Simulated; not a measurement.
## Single-point calculation, with input and output: Be₂B₃

The run: single-point calculation of Be₂B₃ (P-4m2, 10 atoms in the cell). Method and program: DFT PBE, scalar-relativistic, plane waves, PAW, no spin polarisation.

The structure was made by a generator, so it may or may not be a known phase. Figures and captions count atoms from 1; the log counts them from 0 in places.

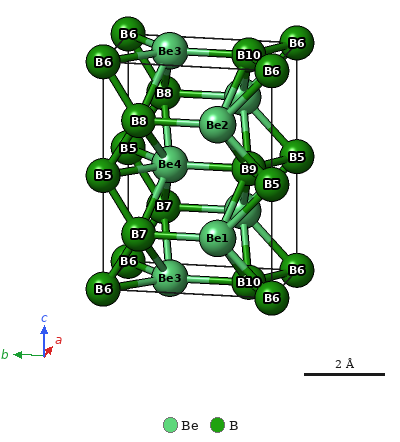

The structure as given in the input (ball-and-stick view of the cell of the calculation, seen at an oblique angle; atoms are numbered from 1 in the order of the input). An atom can appear more than once, as a periodic image. Near neighbours in the periodic cell (some may lie outside the picture): Be has 8 B at 2.02 to 2.30 Å; B has 4 B at 1.73 Å and 4 Be at 2.02 Å; B has 2 B at 1.73 Å and 6 Be at 2.02 to 2.30 Å.

**Input file**
```yaml
crystal:
  lattice:
    - [0.0, 2.937659541, 0.0]
    - [0.0, 0.0, 4.3281503145]
    - [5.875319082, 0.0, 0.0]
  atoms:
    - { symbol: Be, position: [0.0, 0.3214863654, 0.25] }
    - { symbol: Be, position: [0.0, 0.3214863654, 0.75] }
    - { symbol: Be, position: [0.5, 0.6785136346, 0.0] }
    - { symbol: Be, position: [0.5, 0.6785136346, 0.5] }
    - { symbol: B, position: [0.0, 0.0, 0.5] }
    - { symbol: B, position: [0.0, 0.0, 0.0] }
    - { symbol: B, position: [0.0, 0.7892674064, 0.25] }
    - { symbol: B, position: [0.0, 0.7892674064, 0.75] }
    - { symbol: B, position: [0.5, 0.2107325936, 0.5] }
    - { symbol: B, position: [0.5, 0.2107325936, 1.0] }
basis:
  ecutwfc: 420
kpoints:
  mp_grid: { grid: [8, 6, 4] }
hamiltonian:
  xc: pbe
scf:
  occupations: { method: gaussian, width: 0.2 }
  lower_state_search: "off"
output:
  forces: true
  stress: true
  eigenvalues: true
```

Run as:
```bash
dft run input.yaml --threads 1 --pin off --max-ram 2560MiB --backend cpu --events-out ev --progress --plain --runs-dir out
```

**Log**
```
Engine: dft, aarch64-unknown-linux-gnu
Pseudopotentials: kind: paw
Pseudopotential: Be, paw, valence charge 2, recommended cutoff 420 eV (normal), Be.paw
Pseudopotential: B, paw, valence charge 3, recommended cutoff 420 eV (normal), B.paw
Functional definition: PBE
  parameter kappa = 0.804
  parameter beta = 0.06672455060314922
  exchange = pbe_x(kappa = kappa, mu = beta*pi^2/3)
  correlation = pbe_c(beta = beta)
Crystal: 10 atoms, lattice volume = 74.703 Å³
Basis set: ecut = 420 eV, 1437 PW (Γ), exchange–correlation on 40×60×80 points (8 copies of the dense FFT grid, shifted against one another)
Bands: 23, of which v1, the nominal top of the filled ones, is band 13 counted from 1 (12 counted from 0)
Symmetry: 8 space group operations
Space group: P-4m2 (ITA 115), of the structure as read, at distance tolerance 4.2e-5 Å
k-points: 60 of 192 (time reversal used)
Non-local potential: Be, projectors of the file, l = 0: 2, l = 1: 2, l = 2: 1
Non-local potential: B, projectors of the file, l = 0: 2, l = 1: 2, l = 2: 1
PAW form: soft (Blöchl's): semilocal exchange-correlation on the pseudo side does not see the compensation charge
PAW one-centre angular grid: Be, 110 points (default); XC on 64 Gauss nodes
PAW one-centre angular grid: B, 110 points (default); XC on 64 Gauss nodes
Initial density: superposition of atomic densities (neutral atoms: chi_scale 0, normalization atom), corrected by the library's trained network
Initial wavefunctions: pseudopotential atomic-orbital guess
Functional: x = pbe(κ = 0.804, μ = 0.2195149727645171), c = pbe(β = 0.06672455060314922)
SCF iter   1: F=—  HF=-1303.521635 eV  |F-HF|=—  |Δ(HF+E_count)|=         —  Δρ=4.25e-3  dr2=1.22e-2  ethr=1.77e-3  ⟨swp⟩=6.9  Hψ=8127  notcnv=0  defer=9
preconditioner: auto → Kerker (q_TF=auto, 2.288 Å⁻¹)  [metal: Δε(μ)=0.026 eV  Ē_g=10.787 eV  σ=0.200 eV  W_gap=0.07  n_scr=12 (ndim 8)  ℏωp=21.9 eV  f_vac=0.000  D(μ)=1.70/eV (n_scr^D=8)]
SCF iter   2: F=—  HF=-1303.519549 eV  |F-HF|=—  |Δ(HF+E_count)|=   2.09e-3  Δρ=2.57e-3  dr2=4.23e-3  ethr=4.69e-5  ⟨swp⟩=1.2  Hψ=1913  notcnv=0  defer=11
SCF iter   3: F=—  HF=-1303.518538 eV  |F-HF|=—  |Δ(HF+E_count)|=   1.01e-3  Δρ=3.62e-4  dr2=1.80e-4  ethr=1.63e-5  ⟨swp⟩=2.1  Hψ=1953  notcnv=0  defer=11
SCF iter   4: F=—  HF=-1303.518495 eV  |F-HF|=—  |Δ(HF+E_count)|=   4.32e-5  Δρ=1.63e-4  dr2=3.73e-5  ethr=6.91e-7  ⟨swp⟩=2.1  Hψ=1649  notcnv=0  defer=11
SCF iter   5: F=—  HF=-1303.518707 eV  |F-HF|=—  |Δ(HF+E_count)|=   2.12e-4  Δρ=2.47e-5  dr2=8.02e-7  ethr=1.43e-7  ⟨swp⟩=2.3  Hψ=1717  notcnv=0  defer=11
SCF iter   6: F=-1303.518707 eV  HF=-1303.518707 eV  |F-HF|=9.55e-9  |Δ(HF+E_count)|=   1.29e-7  Δρ=6.02e-6  dr2=3.07e-8  ethr=3.85e-10  ⟨swp⟩=8.5  Hψ=6993  notcnv=0
SCF 1 converged in 6 iterations: F = -1303.518707 eV  dr2 = 3.07e-8
  greatest PAW one-centre occupation: 0.546 electrons in one spin orbital (limit 2), on the B atom at site 9 (counted from 0), in its partial waves of l = 0
SCF converged after 6 iterations
Free energy (F): -1303.518707 eV
Harris-Foulkes:  -1303.518707 eV  (|F-HF|=9.55e-9)
Internal energy: -1303.484523 eV  (E = F + TS)
E sigma→0 (E₀):  -1303.501615 eV
Entropy (-TS):   -0.034183 eV (-3.418 meV/atom)
Fermi energy:    8.902237 eV
--- Per-component energies (eV) ---
  E_band       = 78.967731
  E_kinetic    = 373.108814
  E_local      = -145.864468  (includes V_loc(G=0)·N_el)
  E_nonlocal   = 88.680460
  E_hartree    = 47.999046
  E_xc         = -271.375007
  E_vxc        = -311.511719  (∫ρ·V_xc dr)
  E_paw        = -709.543185  (= ΣΔE_a)
  E_vpaw       = -21.444274  (= ΣTr[D̂ρ^β])
  E_aug_tail   = -0.000020  (compensation charges beyond the density's cutoff)
  E_ewald      = -686.490163
  E_smearing   = -0.034183  (= −TS)
  E_closure    = -0.000000  (closes the sum)
  Σ components = -1303.518707   (vs F -1303.518707, Δ=0.00e0)
--- Forces (eV/Å), atoms counted from 1 ---
  atom   1  Be    -0.00000000     0.00000000    -0.04397686
  atom   2  Be    -0.00000000     0.00000000    -0.04397686
  atom   3  Be     0.00000000    -0.00000000     0.04388567
  atom   4  Be     0.00000000    -0.00000000     0.04388567
  atom   5  B     -0.00000000     0.00000000     0.00008961
  atom   6  B     -0.00000000     0.00000000     0.00008961
  atom   7  B      0.00000000     0.00000000     0.05465355
  atom   8  B      0.00000000     0.00000000     0.05465355
  atom   9  B      0.00000000     0.00000000    -0.05464013
  atom  10  B      0.00000000     0.00000000    -0.05464013
  max |Σ_I F_I| component: 2.37e-5 eV/Å
--- Stress (GPa, compression-positive) ---
        0.134209      -0.000000       0.000000
       -0.000000       0.133453       0.000000
        0.000000      -0.000000      -0.585640
  P = ⅓ Tr σ = -0.1060 GPa (-1.060 kbar)
--- Band table (eV; the first three rows and the last of 60) ---
  k-point 0: bands = ["-5.3883", "-2.7203", "-1.3318", "1.1172", "1.6762", "2.7149", "4.4078", "5.4776", "5.4776", "5.6376", "6.9637", "7.3908", "11.2005", "11.7621", "11.8179", "11.8179", "13.2953", "13.9330", "15.2006", "15.8844", "15.8844", "16.1780", "16.2684"]
  k-point 1: bands = ["-5.1846", "-3.6068", "-0.0949", "1.2502", "1.8793", "2.4169", "3.5141", "4.3297", "5.6759", "6.8101", "6.9751", "7.6858", "10.5350", "10.9427", "11.9635", "12.1130", "13.5339", "14.7130", "14.8321", "15.6802", "15.9166", "16.6253", "16.7892"]
  k-point 2: bands = ["-4.5789", "-4.5789", "1.4198", "1.4198", "2.2721", "2.2721", "2.6537", "2.6537", "6.2327", "6.2327", "8.6316", "8.6316", "9.3111", "9.3111", "12.2486", "12.2486", "14.0690", "14.0690", "15.7766", "15.7766", "16.5575", "16.5575", "18.0226"]
  k-point 59: bands = ["-1.4343", "-1.4343", "0.0401", "0.0401", "1.1663", "1.1663", "2.9089", "2.9089", "4.6626", "4.6626", "7.7464", "7.7464", "7.9060", "7.9060", "9.2451", "9.2451", "13.3642", "13.3642", "14.8123", "14.8123", "16.4918", "16.4918", "17.7153"]
```

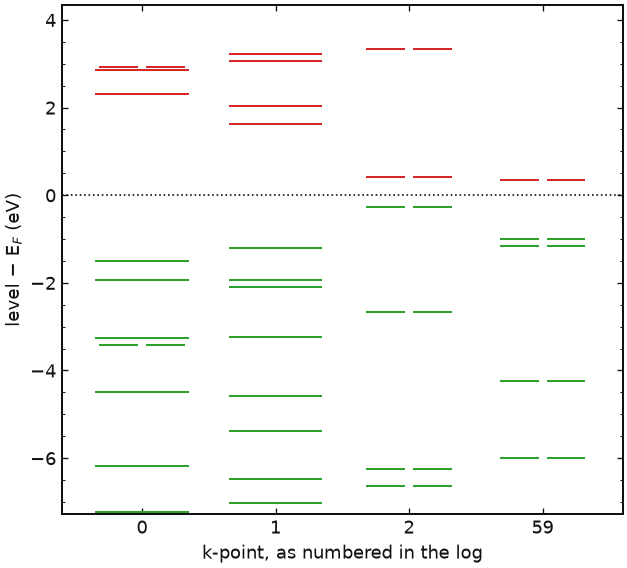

Kohn–Sham levels near the Fermi level (dotted) at the few k-points that the log prints; levels within 0.02 eV of each other stand side by side. The system is metallic on the full mesh.

**Key numbers**

| quantity | value |
| --- | --- |
| outcome | converged |
| space group (tolerance 0.01 Å) | P-4m2 (115) |
| electrons treated | 26 |
| free energy | −1303.5187 eV |
| Fermi energy | 8.902 eV |
| gap on the k-point mesh | none (metallic) |
| pressure | −0.11 GPa |
| largest force (length of the vector) | 0.055 eV/Å |
| hardware | 1 thread of Arm Neoverse N1, 16 GiB of memory available, shared host |
| wall time | 15 s |
| peak memory | 0.33 GiB |
